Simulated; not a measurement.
# SnSe2 (model structure): convergence and level of theory in optics, part 2 of 2

Settings are changed, step by step, from a base run on SnSe2 (model structure). The cell was made here by substitution or stacking, whether or not such a phase is known.

DFT, PBE, plane-wave PAW, default files, scalar-relativistic, independent-particle optical response without local fields.

So far. Step 5 (Settings drawn wide): The static polarisability stays at 5.33 Å, the least direct gap stays at 1.12 eV, the onset stays at 1.36 eV and the strongest peak stays at 4.44 eV, at about the same cost. Step 7 (Sum at the mesh points, 14×14×1): The static polarisability goes from 5.33 to 5.34 Å and the least direct gap goes from 1.12 to 1.10 eV, in 39 % of the base run's time.

**8. Spin-orbit coupling**

Spin-orbit coupling splits p, d and f bands, most on heavy atoms, and doubles the states to solve for.

This step: DFT, PBE, plane-wave PAW, default files, with spin-orbit coupling, independent-particle optical response without local fields.

File input.yaml:

```yaml
crystal:
  lattice:
    - [3.8693540895, 0.0, 0.0]
    - [-1.9346770448, 3.3509589378, 0.0]
    - [0.0, 0.0, 18.19]
  atoms:
    - { symbol: Sn, position: [0.3333333333, 0.6666666667, 0.5] }
    - { symbol: Se, position: [0.0, 0.0, 0.5877472583] }
    - { symbol: Se, position: [0.6666666667, 0.3333333333, 0.4122527417] }
kpoints:
  mp_grid: { grid: [8, 8, 1] }
scf:
  occupations: { method: fixed }
hamiltonian:
  xc: pbe
  pseudopotentials: { kind: paw_fr }
magnetization:
  noncollinear: true
  spin_orbit: true
output:
  optics:
    e_range: [0, 20]
    de: 0.05
    sigma: 0.1
    nscf_kmesh: { grid: [15, 15, 1] }
    bands: { spectra_wanted_up_to: 20 }
```

On the command line:

```
$ dft run input.yaml --threads 4 --pin off --max-ram 8192MiB --backend cpu --events-out ev --progress --plain --runs-dir out
```

Numbers of over 12 decimals in the logs are rounded to 6 here.

The program printed:

```text
[...]
Crystal: 3 atoms, lattice volume = 235.852 Å³
Basis set: ecut = 420 eV, 4645 PW (Γ)
Bands: 56, of which v1, the nominal top of the filled ones, is band 46 counted from 1 (45 counted from 0)
[...]
k-points: 10 of 64
[...]
SCF 1 converged in 10 iterations: F = -16965.858961 eV  dr2 = 7.79e-13
[...]
SCF converged after 10 iterations
Magnetization: |M| = 0.0000 μB,  M = (+0.0000, +0.0000, +0.0000) μB
[...]
Free energy (F): -16965.858961 eV
[...]
Fermi energy:    -1.400303 eV
[...]
(head of the table of spectra)
# eps_inf(xx yy zz) = 4.714332 4.714332 3.405855
# eps_inf_bands = all
# eps_inf_summed_bands(xx yy zz) = 4.693435 4.693435 3.384907
# eps_inf_completed(xx yy zz) = 4.714332 4.714332 3.405855
# k_sum = mesh_cells
# eps2_relative_error = 0.0013
# eps_inf_relative_error = 0.0039
# f_sum_n_eff(xx yy zz) = 21.018691 21.018691 20.970643 of n_electrons = 46.000000
# f_sum_n_eff_momentum_only(xx yy zz) = 17.106274 17.106274 17.016308
# n_bands = 192
# n_bands_set_by = photon_energy
# valid_up_to_ev = 26.243506
# evaluated_top_ev = 77.050000
# all_electron_strengths = true
# band_completion = completed
# lanczos_steps = 5
# wanted_up_to_ev = 20.000000
# change_inside_cells = 0.0003 (estimated)
```

It took 7.3 min on 4 threads of AMD EPYC 7R43, shared host; peak memory 2.7 GiB.

Numbers from this step:

| Quantity | Value |
| --- | --- |
| static polarisability along x | 5.377 Å |
| onset (0.5 % absorbance, or the direct gap if higher) | 1.341 eV |
| strongest absorbance peak | 4.377 eV |
| peak absorbance | 24.75 % |
| least direct gap on the mesh | 1.097 eV |
| bands summed | 192 |
| spectra valid up to | 26.24 eV |
| program's estimate of the k-sum error in Im epsilon | 0.13 % |
| electrons in the f-sum | 21.02 |

The absorbance of the free sheet has structure finer than the step of the table below, so its rows give means over 1 eV, whole bins alone (the curve runs from 0 to 20 eV). Peaks (eV: height): base run 3.3: 21.6, 4.5: 24.2, 5.7: 16.9, 6.0: 17.2, 8.4: 13.1; spin-orbit coupling 3.2: 20.4, 4.4: 24.5, 5.6: 16.9, 6.0: 16.8, 6.4: 14.8, 8.4: 13.1.

The runs together. Absorbance of the free sheet against photon energy; means over each step:

```csv
photon energy (eV),base run (%),spin-orbit coupling (%)
1,0.169,0.178
2,3.27,3.44
3,12.0,11.8
4,14.5,15.3
5,14.9,14.2
6,14.3,14.0
7,5.82,6.14
8,8.75,8.71
9,8.65,8.67
10,4.83,4.92
11,5.53,5.51
12,4.26,4.27
13,3.80,3.85
14,2.91,2.92
15,2.51,2.51
16,1.65,1.68
17,1.88,1.88
18,1.47,1.47
19,1.25,1.27
```

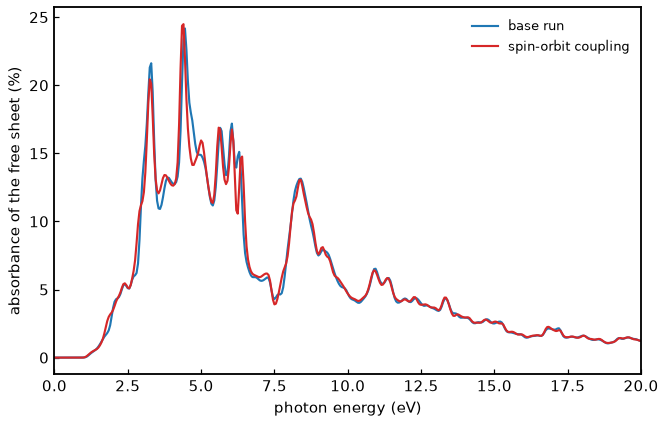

Absorbance of the free sheet against photon energy.

The static polarisability goes from 5.33 to 5.38 Å, the least direct gap goes from 1.12 to 1.10 eV, the onset goes from 1.36 to 1.34 eV and the strongest peak goes from 4.44 to 4.38 eV, at 12 times the base run's time.

**9. Runs side by side**

Missteps, static runs and runs along another axis are left out of this table.

Times are for 4 threads of AMD EPYC 7R43, shared host. Results by setting:

```csv
no.,run,least direct gap on the mesh (eV),static polarisability along x (Å),time,memory (GiB)
1,spectrum,1.116,5.325,36 s,1.4
2,scissors of 0.5 eV,1.616,4.680,36 s,1.4
3,settings drawn wide,1.116,5.325,36 s,1.4
4,"sum at the mesh points, 14×14×1 (k not converged)",1.101,5.341,14 s,0.88
5,spin-orbit coupling,1.097,5.377,7.3 min,2.7
```

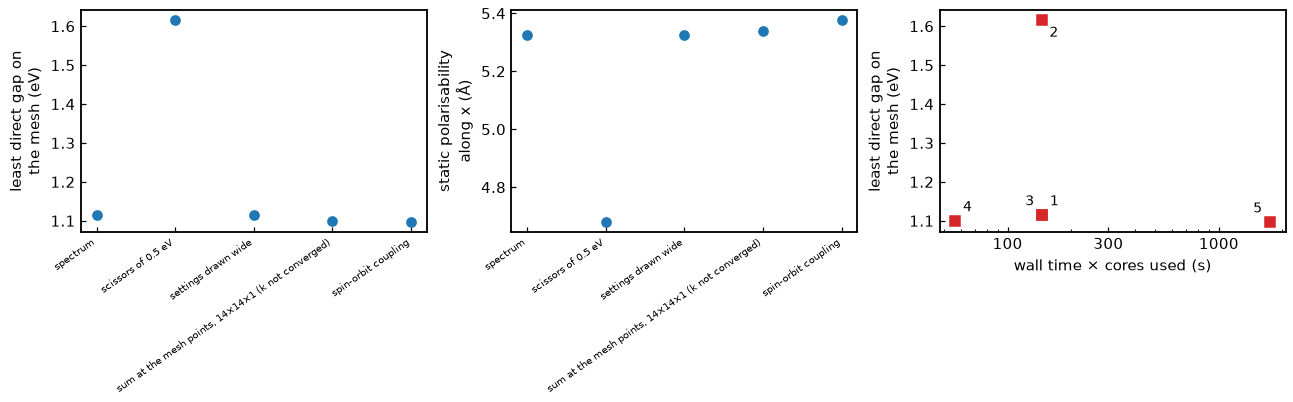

The series as plots; the last panel sets the first result against cost, with the runs numbered as in the table.

**10. Outcome**

| Item | Value |
| --- | --- |
| static polarisability along x | 5.33 Å |
| onset (0.5 % absorbance, or the direct gap if higher) | 1.36 eV |
| strongest absorbance peak | 4.44 eV |
| peak absorbance | 24.2 % |

In words: The static polarisability, missteps apart, moves most in “scissors of 0.5 eV” (-12 %). It changes by under 1 % in “spin-orbit coupling”, “sum at the mesh points, 14×14×1” and “settings drawn wide”. In the base run the highest peak of the absorbance is 24.2 % of normally incident light, at 4.44 eV (E ∥ x, up to 20 eV). Across the runs of step 9 the least direct gap on the mesh runs from 1.10 eV (spin-orbit coupling) to 1.62 eV (scissors of 0.5 eV), while the wall time spans a factor of 31. Excitons and phonon-assisted transitions are missing, and so are local fields; PBE gaps are as a rule too small, which pulls the onset down and the polarisability up. In the base run ε includes the program's bounded estimate of what the bands above those summed add. Spin-orbit coupling is left out of the base run although heavy atoms are present. In the base run the cell is 18.2 Å high, and the in-plane polarisability is (ε − 1) times that height over 4π; a run in another cell uses its own height.

[Logs are printed without paths, hosts, clocks, repeated set-up lines and the standing remarks that a program may print on its own settings, such as how far it seeks lower states.]

[Hosts, paths, dates, database ids (printed as entryN), source tags and the programs' standing remarks are cut or masked in the printed files.]
